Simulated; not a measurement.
# Relaxation around an O interstitial in AlAs

An O interstitial in AlAs, a crystal with space group F4̄3m: charge state −1, in a supercell of 55 atoms whose total spin moment was set to 1 μB. The atoms were relaxed with r²SCAN.

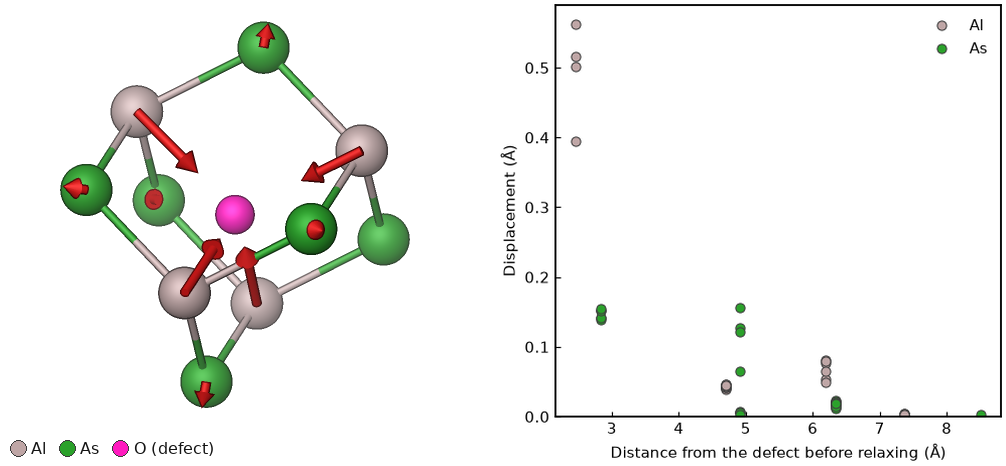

Left: the surroundings of the defect before relaxing, with arrows 3 times as long as the displacements. Right: how far each other atom moves.

The nearest neighbours of the O atom are four Al. Their distance from it shrinks from 2.46 to 1.96 Å on average. They don't all do so alike: afterwards they lie between 1.91 and 2.06 Å away. The largest displacement of another atom is 0.56 Å; beyond 6.0 Å, half the shortest distance between a defect and its periodic image, no atom moves by more than 0.09 Å.

Cost of the run (relaxation of atoms, r2SCAN, spin-polarised, Al27As27O, 55 atoms, charge -1, k-mesh 2×2×2, cutoff 500 eV): 74 min of wall time on 4 threads of Arm Neoverse V1, shared host.
